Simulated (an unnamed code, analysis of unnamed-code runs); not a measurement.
## KPF6 (R-3):P_i (+1), core-level shifts

Aim: core-level binding energies of the atoms next to P_i in KPF6 (R-3), against far atoms. Model: a cell of 64 host atoms with 1 P put in, relaxed beforehand.

Calculated with the unnamed code; plane-wave PAW DFT, PBEsol; single point of a charged defect supercell with a full core hole on one atom; PAW set soft_1.

### 1. Set-up

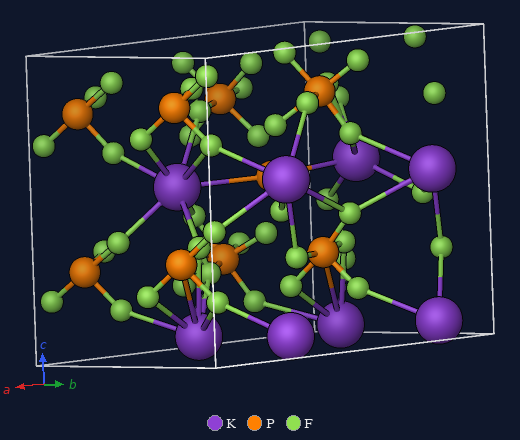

The starting structure, seen from a free direction (potassium purple, phosphorus orange, fluorine green). Bonds to atoms that aren't drawn are left out.

The cell holds 65 atoms: 8 K, 9 P and 48 F. Its edges and angles: a = 9.659 Å, b = 9.659 Å, c = 9.659 Å, α = 98.2°, β = 98.2°, γ = 98.2°. It derives from KPF6 (space group R-3). Nearest the centre at fractional (0.067, 0.297, 0.188): P65 at 0.81 Å, F3 at 1.34 Å, F40 at 2.12 Å, F5 at 2.31 Å, K1 at 2.58 Å, F38 at 2.96 Å, P18 at 3.01 Å, F12 at 3.02 Å. The cell carries charge +1.

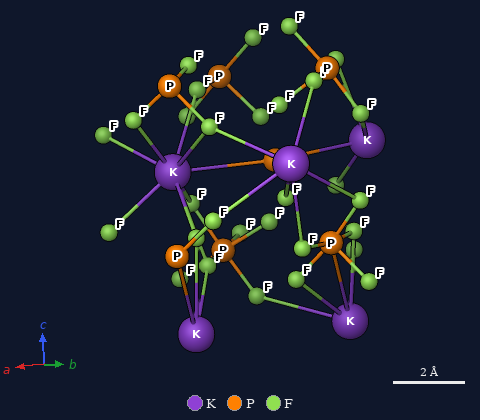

The atoms within 5 Å of the centre.

The cell's shortest repeat is 9.7 Å.

### 2. A core hole on one atom

The cell is charged (+1), so each hole is a run of its own, at one more unit of charge.

core.qp1.P_a/input.yaml reads:

```yaml
crystal:
  lattice:
    - [7.29980808, 4.21454616, 4.71586217]
    - [-7.29980808, 4.21454616, 4.71586217]
    - [0.0, -8.42909232, 4.71586217]
  atoms:
    - { symbol: K, position: [0.30585809522, 0.20888853204, 0.23926500708] }
    - { symbol: P, position: [0.00647948109, -0.01211482299, -0.02793354822] }
    - { symbol: F, position: [0.07155118433, 0.41982673581, 0.13846101174] }
    - { symbol: F, position: [0.15729120519, 0.11670144103, 0.46735438784] }
    - { symbol: F, position: [0.07868340568, 0.41429031783, 0.41562689278] }
    - { symbol: F, position: [0.35910764869, 0.4020046701, 0.05066269738] }
    - { symbol: F, position: [0.40567585061, 0.01454249564, 0.35874502254] }
    - { symbol: F, position: [0.48194582999, 0.14505457685, 0.07849911948] }
    - { symbol: K, position: [0.26656308171, 0.24064219556, 0.75300821857] }
    - { symbol: P, position: [0.01644690961, 0.01445840523, 0.49013740029] }
    - { symbol: F, position: [0.09421981177, 0.50346860435, 0.65192963296] }
    - { symbol: F, position: [0.13255441138, 0.10300625535, 0.94087544069] }
    - { symbol: F, position: [0.01373942855, 0.36976797131, 0.88868501369] }
    - { symbol: F, position: [0.36167407637, 0.39496761056, 0.56451937042] }
    - { symbol: F, position: [0.40411767285, 0.02684182716, 0.85099185961] }
    - { symbol: F, position: [0.47177803949, 0.12063436325, 0.5936521028] }
    - { symbol: K, position: [0.2554915269, 0.73990285904, 0.26238885943] }
    - { symbol: P, position: [-0.02341056022, 0.4977916928, -0.00519593987] }
    - { symbol: F, position: [0.10099069962, 0.97994914211, 0.12174730085] }
    - { symbol: F, position: [0.11573187544, 0.65425300993, 0.4927794463] }
    - { symbol: F, position: [0.04694884122, 0.88816929535, 0.37399326262] }
    - { symbol: F, position: [0.38239330138, 0.9092745101, 0.03827495142] }
    - { symbol: F, position: [0.38122736662, 0.52278831299, 0.38431476125] }
    - { symbol: F, position: [0.45440345478, 0.63979887464, 0.11348067187] }
    - { symbol: K, position: [0.2683561847, 0.75590494548, 0.75755887477] }
    - { symbol: P, position: [-0.00754270825, 0.53237193172, 0.51595402548] }
    - { symbol: F, position: [0.10968006892, 0.9591742618, 0.6171976573] }
    - { symbol: F, position: [0.12948943973, 0.58713752594, 0.99543576244] }
    - { symbol: F, position: [0.06891724937, 0.85820355952, 0.89298838811] }
    - { symbol: F, position: [0.37821690036, 0.8829179633, 0.53498965632] }
    - { symbol: F, position: [0.38596886612, 0.53927434428, 0.87799223062] }
    - { symbol: F, position: [0.45809638505, 0.63225897048, 0.6171413343] }
    - { symbol: K, position: [0.70041376676, 0.2690500679, 0.26739727814] }
    - { symbol: P, position: [0.51345410487, 0.00108771174, -0.01400970818] }
    - { symbol: F, position: [0.59591250126, 0.47261481299, 0.14624800069] }
    - { symbol: F, position: [0.64149635424, 0.0888197874, 0.45543995304] }
    - { symbol: F, position: [0.5233882145, 0.35468544898, 0.41815912657] }
    - { symbol: F, position: [0.83614960648, 0.3977358682, 0.01314874372] }
    - { symbol: F, position: [0.92207463429, 0.07288203298, 0.36106261766] }
    - { symbol: F, position: [0.93684598654, 0.12161967115, 0.04976915747] }
    - { symbol: K, position: [0.75204070145, 0.23190828697, 0.73505484061] }
    - { symbol: P_a, position: [0.51008244784, -0.01493703577, 0.49596499813] }
    - { symbol: F, position: [0.60029157687, 0.4634754915, 0.64923150245] }
    - { symbol: F, position: [0.64276533403, 0.09438405905, 0.93447914251] }
    - { symbol: F, position: [0.52822072565, 0.37163149766, 0.90997945251] }
    - { symbol: F, position: [0.87748875136, 0.39842315856, 0.52863033163] }
    - { symbol: F, position: [0.90829713095, -7.83859e-05, 0.82536915359] }
    - { symbol: F, position: [0.98400135217, 0.1431899801, 0.60306688546] }
    - { symbol: K, position: [0.74941446703, 0.76867313369, 0.24171448943] }
    - { symbol: P, position: [0.49105523822, 0.50538338281, 0.01117604385] }
    - { symbol: F, position: [0.62129872466, 0.97747846882, 0.12254619841] }
    - { symbol: F, position: [0.61970809679, 0.59170513802, 0.46964941243] }
    - { symbol: F, position: [0.54857025393, 0.85065118486, 0.39636012813] }
    - { symbol: F, position: [0.87817384947, 0.8780934758, 0.00847540802] }
    - { symbol: F, position: [0.89771434532, 0.5494524658, 0.370807588] }
    - { symbol: F, position: [0.95238479899, 0.61653543322, 0.1188311393] }
    - { symbol: K, position: [0.72934314709, 0.74596340801, 0.74882771311] }
    - { symbol: P, position: [0.49001952493, 0.49425737082, 0.51740527112] }
    - { symbol: F, position: [0.61512571236, 0.95490654897, 0.63088529287] }
    - { symbol: F, position: [0.62373342182, 0.60861202211, 0.97324395753] }
    - { symbol: F, position: [0.54279705373, 0.85795591019, 0.89330518378] }
    - { symbol: F, position: [0.87441206574, 0.913894451, 0.51025009977] }
    - { symbol: F, position: [0.89822103559, 0.56337671645, 0.87111418804] }
    - { symbol: F, position: [0.92240677584, 0.64303012048, 0.60932537513] }
    - { symbol: P, position: [0.01216335421, 0.28023250289, 0.24286222213] }
total_charge: 2
basis:
  ecutwfc: 420
  xc_grid: 2
hamiltonian:
  xc: pbesol
  pseudopotentials:
    kind: paw
    core_hole: { P_a: "2p" }
    paw: { folder: soft_1 }
    xc_functional: pbe
kpoints:
  mp_grid: { grid: [1, 1, 1] }
magnetization:
  spin_polarized: true
  initial_magnetization: 0
  spin_locking: { lock_magnetization: hard }
scf:
  occupations: { method: fermi_dirac, width: 0.01 }
  max_iter: 80
output: {}
```

On the command line:

```sh
$ dft run input.yaml --threads 4 --pin off --max-ram 11304MiB --backend cpu --events-out ev --progress --plain --runs-dir out
```

Numbers of over 12 decimals in the logs are rounded to 6 here.

What it wrote:

```text
[... repeated set-up lines and file paths are left out, and long positions are rounded to six places ...]
Engine: dft, aarch64-unknown-linux-gnu
Pseudopotentials: kind: paw
Pseudopotential: K, paw, valence charge 9, recommended cutoff 420 eV (normal), soft_1/K.paw
Pseudopotential: P, paw, valence charge 5, recommended cutoff 420 eV (normal), soft_1/P.paw
Pseudopotential: F, paw, valence charge 7, recommended cutoff 420 eV (normal), soft_1/F.paw
Pseudopotential: P_a, paw, valence charge 6, recommended cutoff 420 eV (normal), soft_1/P.paw, 2p core hole on 1 atom (core spin parallel to the valence's): core energy change +180.774853 eV an atom, in the total energy; [...]
Several datasets of one element share the cell: P, P_a
Functional definition: PBEsol
  exchange = pbesol_x
  correlation = pbesol_c
Crystal: 65 atoms, lattice volume = 870.512 Å³
Basis set: ecut = 420 eV, 16965 PW (Γ), exchange–correlation on 144×144×144 points (8 copies of the dense FFT grid, shifted against one another)
Bands: 291, of which v1, the nominal top of the filled ones, is band 226 counted from 1 (225 counted from 0)
Symmetry: 1 space group operations
Space group: P1 (ITA 1), of the structure as read, at distance tolerance 9.5e-5 Å
k-points: 1
Non-local potential: K, projectors of the file, l = 0: 3, l = 1: 2, l = 2: 2
Non-local potential: P, projectors of the file, l = 0: 2, l = 1: 2, l = 2: 1
Non-local potential: F, projectors of the file, l = 0: 2, l = 1: 2, l = 2: 1
Non-local potential: P_a, projectors of the file, l = 0: 2, l = 1: 2, l = 2: 1
PAW form: soft (Blöchl's): semilocal exchange-correlation on the pseudo side does not see the compensation charge
PAW frozen core: K, regenerated for the run's functional, and the local potential with it (the file was generated under x = pbe(κ = 0.804, μ = 0.219515), c = pbe(β = 0.066725))
PAW frozen core: P, regenerated for the run's functional, and the local potential with it (the file was generated under x = pbe(κ = 0.804, μ = 0.219515), c = pbe(β = 0.066725))
PAW frozen core: F, regenerated for the run's functional, and the local potential with it (the file was generated under x = pbe(κ = 0.804, μ = 0.219515), c = pbe(β = 0.066725))
PAW frozen core: P_a, regenerated for the run's functional, and the local potential with it (the file was generated under x = pbe(κ = 0.804, μ = 0.219515), c = pbe(β = 0.066725))
PAW one-centre angular grid: K, 110 points (default); XC on 64 Gauss nodes
PAW one-centre angular grid: P, 110 points (default); XC on 64 Gauss nodes
PAW one-centre angular grid: F, 110 points (default); XC on 64 Gauss nodes
PAW one-centre angular grid: P_a, 110 points (default); XC on its mesh's 2519 points in the sphere
Initial density: superposition of atomic densities (chi_scale 0.1, normalization cell, long waves kept (reshape's long-wave potential 0.34 eV rms))
Initial wavefunctions: pseudopotential atomic-orbital guess
Functional: x = pbesol(κ = 0.804, μ = 0.123457), c = pbesol(β = 0.046)
SCF iter   1: F=—  HF=-57162.442191 eV  |F-HF|=—  |Δ(HF+E_count)|=         —  Δρ=3.86e-2 (↑3.86e-2 ↓3.86e-2)  dr2=7.73e1  dr2_m=9.25e-10  M=0.000 μB ∫|m|=0.000 μB  β_m=0.30  ethr=3.10e-3  ⟨swp⟩=10.0  Hψ=3354  notcnv=0  defer=40
preconditioner: auto → Resta (q_TF=auto, 2.446 Å⁻¹)  ε∞=3.5  [insulator: Δε(μ)=3.766 eV  Ē_g=16.512 eV  σ=0.010 eV  W_gap=1.00  n_scr=212 (ndim 8)  ℏωp=26.3 eV  f_vac=0.074  D(μ)=0.00/eV (n_scr^D=0)  ε∞_Penn≈3.5]
spin=Collinear: Resta preconditioning applied to the charge; magnetization (m = ρ↑ − ρ↓) channel mixes plain (no charge-response kernel on spin).
SCF iter   2: F=—  HF=-57145.231842 eV  |F-HF|=—  |Δ(HF+E_count)|=    1.72e1  Δρ=2.64e-2 (↑2.64e-2 ↓2.64e-2)  dr2=3.80e1  dr2_m=1.05e-3  M=0.000 μB ∫|m|=0.062 μB  β_m=0.62  ethr=3.10e-3  ⟨swp⟩=3.0  Hψ=1142  notcnv=0  defer=120
SCF iter   3: F=—  HF=-57127.900138 eV  |F-HF|=—  |Δ(HF+E_count)|=    1.73e1  Δρ=8.61e-3 (↑8.58e-3 ↓8.61e-3)  dr2=2.88e0  dr2_m=1.01e-4  M=0.000 μB ∫|m|=0.102 μB  β_m=0.67  ethr=3.10e-3  ⟨swp⟩=4.0  Hψ=1144  notcnv=0  defer=122
SCF iter   4: F=—  HF=-57127.133462 eV  |F-HF|=—  |Δ(HF+E_count)|=   7.67e-1  Δρ=1.62e-2 (↑1.62e-2 ↓4.72e-3)  dr2=6.89e0  dr2_m=4.56e-1  M=-0.000 μB ∫|m|=1.900 μB  β_m=0.69  ethr=6.37e-4  ⟨swp⟩=4.5  Hψ=1127  notcnv=0  defer=119  recentre
SCF iter   5: F=—  HF=-57127.344761 eV  |F-HF|=—  |Δ(HF+E_count)|=   2.11e-1  Δρ=6.19e-3 (↑6.19e-3 ↓3.22e-3)  dr2=1.30e0  dr2_m=3.96e-2  M=0.000 μB ∫|m|=0.146 μB  β_m=0.64  ethr=6.37e-4  ⟨swp⟩=6.0  Hψ=952  notcnv=0  defer=120
SCF iter   6: F=—  HF=-57127.051366 eV  |F-HF|=—  |Δ(HF+E_count)|=   2.93e-1  Δρ=4.77e-3 (↑4.77e-3 ↓9.65e-4)  dr2=6.14e-1  dr2_m=4.28e-2  M=0.000 μB ∫|m|=0.153 μB  β_m=0.82  ethr=2.87e-4  ⟨swp⟩=3.0  Hψ=686  notcnv=0  defer=122
SCF iter   7: F=—  HF=-57126.965872 eV  |F-HF|=—  |Δ(HF+E_count)|=   8.55e-2  Δρ=3.67e-3 (↑3.67e-3 ↓6.20e-4)  dr2=3.34e-1  dr2_m=2.29e-2  M=0.000 μB ∫|m|=0.142 μB  β_m=0.76  ethr=1.36e-4  ⟨swp⟩=3.0  Hψ=774  notcnv=0  defer=122
SCF iter   8: F=—  HF=-57126.922337 eV  |F-HF|=—  |Δ(HF+E_count)|=   4.35e-2  Δρ=2.75e-3 (↑2.75e-3 ↓1.98e-4)  dr2=2.23e-1  dr2_m=1.42e-2  M=0.000 μB ∫|m|=0.129 μB  β_m=0.85  ethr=7.39e-5  ⟨swp⟩=2.0  Hψ=679  notcnv=0  defer=122
SCF iter   9: F=—  HF=-57126.882941 eV  |F-HF|=—  |Δ(HF+E_count)|=   3.94e-2  Δρ=1.98e-3 (↑1.98e-3 ↓1.38e-4)  dr2=1.19e-1  dr2_m=7.87e-3  M=0.000 μB ∫|m|=0.121 μB  β_m=0.73  ethr=4.93e-5  ⟨swp⟩=3.0  Hψ=618  notcnv=0  defer=122
SCF iter  10: F=—  HF=-57126.938299 eV  |F-HF|=—  |Δ(HF+E_count)|=   5.54e-2  Δρ=1.47e-2 (↑1.47e-2 ↓2.26e-4)  dr2=5.76e0  dr2_m=4.29e-1  M=0.000 μB ∫|m|=1.917 μB  β_m=0.87  ethr=2.62e-5  ⟨swp⟩=4.5  Hψ=1005  notcnv=0  defer=119  recentre
[...]
SCF iter  21: F=—  HF=-57126.856515 eV  |F-HF|=—  |Δ(HF+E_count)|=   1.23e-3  Δρ=3.07e-4 (↑3.07e-4 ↓1.63e-5)  dr2=2.44e-3  dr2_m=1.82e-4  M=0.000 μB ∫|m|=0.223 μB  β_m=0.05  ethr=2.84e-6  ⟨swp⟩=2.5  Hψ=586  notcnv=0  defer=114
SCF iter  22: F=—  HF=-57126.856512 eV  |F-HF|=—  |Δ(HF+E_count)|=   3.18e-6  Δρ=3.45e-4 (↑3.45e-4 ↓1.74e-5)  dr2=3.07e-3  dr2_m=2.31e-4  M=0.000 μB ∫|m|=0.227 μB  β_m=0.05  ethr=5.39e-7  ⟨swp⟩=2.0  Hψ=664  notcnv=0  defer=114
SCF iter  23: F=—  HF=-57126.856453 eV  |F-HF|=—  |Δ(HF+E_count)|=   5.96e-5  Δρ=1.15e-4 (↑1.15e-4 ↓1.83e-5)  dr2=3.23e-4  dr2_m=2.41e-5  M=0.000 μB ∫|m|=0.204 μB  β_m=0.10  ethr=5.39e-7  ⟨swp⟩=1.0  Hψ=468  notcnv=0  defer=114
SCF iter  24: F=—  HF=-57126.856439 eV  |F-HF|=—  |Δ(HF+E_count)|=   1.32e-5  Δρ=3.73e-5 (↑3.73e-5 ↓1.64e-5)  dr2=2.80e-5  dr2_m=2.24e-6  M=0.000 μB ∫|m|=0.196 μB  β_m=0.55  ethr=7.14e-8  ⟨swp⟩=2.0  Hψ=604  notcnv=0  defer=114
SCF iter  25: F=—  HF=-57126.858336 eV  |F-HF|=—  |Δ(HF+E_count)|=   1.90e-3  Δρ=8.68e-5 (↑8.68e-5 ↓5.05e-6)  dr2=2.11e-4  dr2_m=1.49e-5  M=-0.000 μB ∫|m|=0.186 μB  β_m=0.55  ethr=6.20e-9  ⟨swp⟩=2.0  Hψ=977  notcnv=0  defer=114
SCF iter  26: F=—  HF=-57126.858330 eV  |F-HF|=—  |Δ(HF+E_count)|=   5.60e-6  Δρ=2.82e-6 (↑2.82e-6 ↓2.32e-6)  dr2=2.02e-7  dr2_m=1.32e-8  M=0.000 μB ∫|m|=0.194 μB  β_m=0.62  ethr=6.20e-9  ⟨swp⟩=1.5  Hψ=469  notcnv=0  defer=114
SCF iter  27: F=—  HF=-57126.858330 eV  |F-HF|=—  |Δ(HF+E_count)|=   1.87e-8  Δρ=1.34e-6 (↑1.34e-6 ↓1.22e-6)  dr2=4.90e-8  dr2_m=3.17e-9  M=-0.000 μB ∫|m|=0.194 μB  β_m=0.62  ethr=2.21e-11  ⟨swp⟩=4.0  Hψ=1515  notcnv=0
SCF iter  28: F=—  HF=-57126.858330 eV  |F-HF|=—  |Δ(HF+E_count)|=   6.47e-8  Δρ=9.62e-6 (↑9.62e-6 ↓3.95e-7)  dr2=2.48e-6  dr2_m=1.83e-7  M=0.000 μB ∫|m|=0.193 μB  β_m=0.63  ethr=1.08e-11  ⟨swp⟩=4.0  Hψ=1182  notcnv=0  recentre
SCF iter  29: F=—  HF=-57126.858330 eV  |F-HF|=—  |Δ(HF+E_count)|=   6.20e-8  Δρ=9.21e-7 (↑9.21e-7 ↓1.92e-7)  dr2=2.21e-8  dr2_m=1.76e-9  M=0.000 μB ∫|m|=0.194 μB  β_m=0.81  ethr=1.08e-11  ⟨swp⟩=1.0  Hψ=1348  notcnv=0
SCF iter  30: F=-57126.858330 eV  HF=-57126.858330 eV  |F-HF|=1.02e-10  |Δ(HF+E_count)|=  2.84e-10  Δρ=8.96e-8 (↑8.96e-8 ↓7.90e-8)  dr2=2.41e-10  dr2_m=1.04e-11  M=0.000 μB ∫|m|=0.194 μB  ethr=4.90e-12  ⟨swp⟩=2.5  Hψ=1001  notcnv=0
SCF 1 converged in 30 iterations: F = -57126.858330 eV  dr2 = 2.41e-10
  greatest PAW one-centre occupation: 0.987 electrons in one spin orbital (limit 2), on the K atom at site 0 (counted from 0), in its partial waves of l = 0
SCF converged after 30 iterations
Stability checked in part: among states of this total moment the steps that led to this state did not find it unstable. No probe was made; neither looks for a lower state of another moment (fixed_total_moment; see scf.lower_state_search)
Magnetization: 0.0000 μB (226.0000 up, 226.0000 down)
Absolute magnetization: 0.1952 μB (∫|ρ↑−ρ↓|, with the PAW one-centre terms)
Spin contamination: 0.0401 ħ² per cell (⟨S²⟩ above its minimum at these occupations)
Per-site moments (μB) at R_I (Å): [(-0.00137068, 1.048596), (-7.710393815606638e-5, 0.663827), (-0.00157471, 0.767892), [... 62 left out ...]
Free energy (F): -57126.858330 eV
Harris-Foulkes:  -57126.858330 eV  (|F-HF|=1.02e-10)
Internal energy: -57126.855529 eV  (E = F + TS)
E sigma→0 (E₀):  -57126.856929 eV
Entropy (-TS):   -0.002801 eV (-0.043 meV/atom)
Fermi energy:    4.897166 (↑ 4.897166, ↓ 4.977071) eV
--- Per-component energies (eV) ---
  E_band       = -3440.085762
  E_kinetic    = 12259.303591
  E_local      = -38337.377045  (includes V_loc(G=0)·N_el)
  E_nonlocal   = 4560.902912
  E_hartree    = 14227.797774
  E_xc         = -5375.860340
  E_vxc        = -6589.132351  (∫ρ·V_xc dr)
  E_paw        = -20452.436063  (= ΣΔE_a)
  E_vpaw       = -3789.412393  (= ΣTr[D̂ρ^β])
  E_aug_tail   = 0.033906  (compensation charges beyond the density's cutoff)
  E_ewald      = -24193.264217
  E_core_change = 184.043952  (= ΣΔE_core)
  E_smearing   = -0.002801  (= −TS)
  E_closure    = -0.000000  (closes the sum)
  E_deformation_potential = 22.287370  (in the stress; not in F)
  Σ components = -57126.858330   (vs F -57126.858330, Δ=0.00e0)
```

Run time: 34 s. Hardware: 4 threads of Arm Neoverse V1, shared host; peak memory 1.6 GiB; 2.2 min of CPU time.

### 3. The other atoms

The same input with the label on another atom. Differences of total energies between atoms of one element are shifts of the binding energy; the hole's own image term cancels, but its interaction with the images of the charged defect depends on where it sits, and is left in.

```csv
atom,shell,distance (Å),shift from the farthest atom (eV),time
F3,1s,1.34,+0.26,30 s
F40,1s,2.12,-0.24,18 s
F5,1s,2.31,+0.23,18 s
F59,1s,6.56,+0.00,19 s
K1,2p,2.58,-0.56,22 s
K57,2p,6.45,+0.00,22 s
P65,2p,0.81,-3.90,19 s
P42,2p,6.23,+0.00,34 s
```

### 4. Outcome

```
shift of P 2p on P65, 0.8 Å from the centre : -3.90 eV
shift of K 2p on K1, 2.6 Å from the centre  : -0.56 eV
shift of F 1s on F3, 1.3 Å from the centre  : +0.26 eV
shift of F 1s on F40, 2.1 Å from the centre : -0.24 eV
```

In words: The largest shift is -3.90 eV, on P65: a lower binding energy, as for an atom that has gained charge or whose hole is screened by the defect's electrons. Total-energy differences hold the final-state screening. The far atom is only some ångströms off, so it stands for the bulk roughly; holes see their images. What this leaves open: sampling at the zone centre alone can move energies of charged and open-shell states by tenths of an eV or more in cells of this size; PBEsol makes the gap too small and tends to spread out bound carriers.

[Logs are printed without paths, hosts, clocks, repeated set-up lines and the standing remarks that a program may print on its own settings, such as how far it seeks lower states.]

[Hosts, paths, dates, database ids (printed as entryN), source tags and the programs' standing remarks are cut or masked in the printed files.]

[For some hosts the program warned that the k-mesh of the response run may be too coarse for force constants and the static dielectric constant; such warnings are not shown here.]
